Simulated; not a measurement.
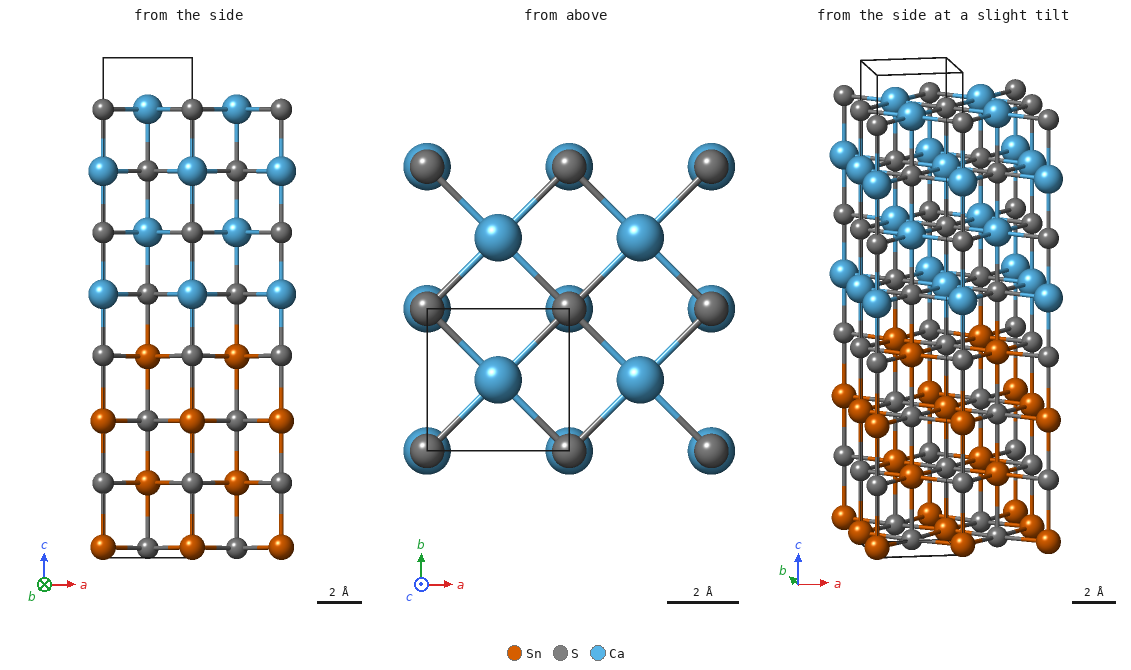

A ball-and-stick picture of a periodic stack of two materials, seen from the side, from above and from the side at a slight tilt; the box is the simulation cell in a reduced setting, and 2×2 cells are drawn in the plane (a layer on the cell's face shows at both ends).

Q: Which materials form the stack, and in what orientation?

A: SnS (1 0 0) (Fm-3m, 8 atoms) and CaS (1 0 0) (Fm-3m, 8 atoms).

Q: Give the in-plane cell and the period of the stack.

A: The in-plane vectors are 4.06 and 4.06 Å long, those of SnS, to which CaS is strained; the stack repeats after 22.8 Å.

The atoms and the stacking vector were relaxed with DFT PBEsol, scalar-relativistic, plane waves, PAW, the in-plane cell held. The two parents, named as they started, are listed structures, not always the stable forms, and thin layers can change their stacking on relaxation.

Time and hardware: the PBEsol cell relaxation behind this (16 atoms in its input) needed 2.4 min on 2 threads (processor not recorded). Launch command: `dft run input.yaml --threads 2 --pin off --max-ram 6144MiB --backend cpu --events-out ev --progress --plain --runs-dir out`. The program was a development build.
